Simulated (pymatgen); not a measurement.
# Diffraction lines of MgB₂

MgB₂ is hexagonal, space group P6/mmm (No. 191). The X-ray powder pattern was calculated from the crystal structure from 0° to 150° for Cu Kα₁ radiation (1.5406 Å) (kinematic theory, neutral, spherical atoms, a B factor of 1.2 Å²). Lines under 0.5 % of the strongest are left out.

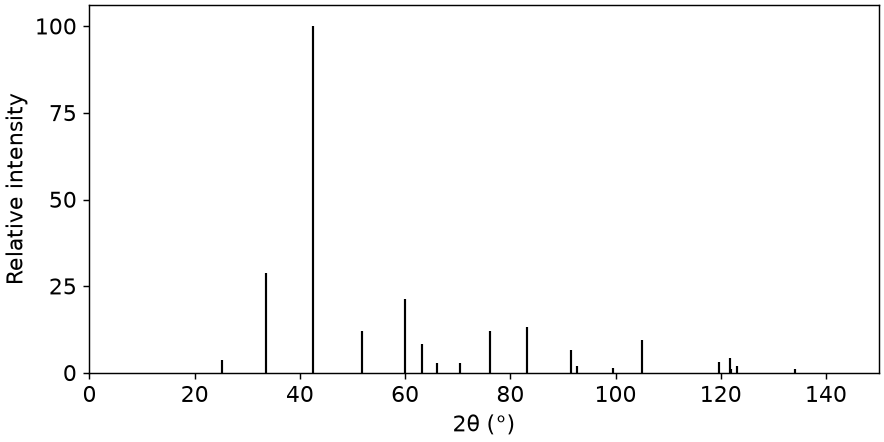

## Read from the plot

1. Where would the line at 33.51° stand with Mo Kα radiation (0.71073 Å)?
2. (100) stands at 33.51° and (002) at 51.86°. What are a and c of this hexagonal cell?
3. What d belongs to the highest line, at 2θ = 42.43°?

## Answers

1. The spacing stays at 2.672 Å, so sin θ = 0.71073 / (2 × 2.672) = 0.1330 and 2θ = 15.3°.
2. (100) gives a = d√(4(h² + hk + k²)/3) = 2.672 × 1.155 = 3.09 Å; (002) gives c = 2d = 2 × 1.762 = 3.52 Å.
3. d = λ / (2 sin θ) = 1.5406 / (2 × sin 21.215°) = 2.129 Å; the planes are (101).

Cost of the run (pymatgen, X-ray powder pattern, MgB2): 2.2 s of wall time on 1 thread of Arm Neoverse N1, shared host.
